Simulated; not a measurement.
# The crystal structure of BiTeI

BiTeI, trigonal, space group P3m1 (No. 156), with a = 4.337 Å and c = 6.855 Å. Cell and atoms were relaxed with PBEsol.

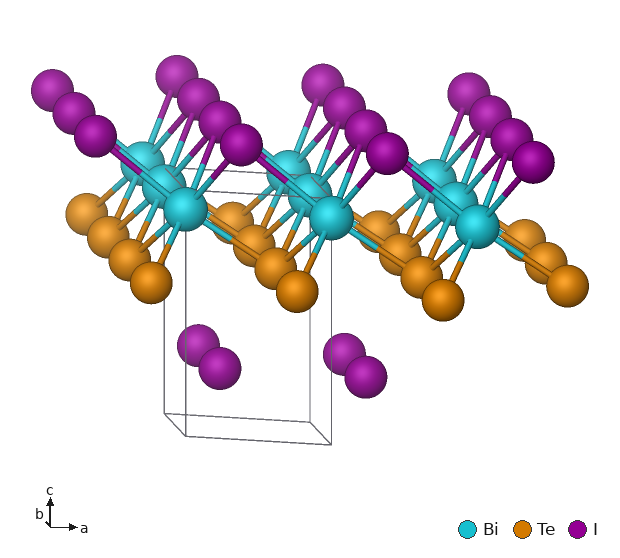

Thin lines mark the conventional cell. Atoms beyond the cell are drawn where they complete the neighbours of those inside.

## Read from the plot

1. How many I or Te atoms surround each Bi, and how are they arranged?
2. And seen from Te: to which atoms is it bound?
3. And seen from I: to which atoms is it bound?

## Answers

1. Three Te and three I, at the corners of a distorted octahedron, three at 3.03 Å and three at 3.26 Å.
2. To three Bi.
3. To three Bi.

Cost of the run (cell relaxation, PBEsol, BiTeI, 3 atoms, k-mesh 6×6×4, cutoff 420 eV): 28 s of wall time on 4 threads of Arm Neoverse N1, shared host.
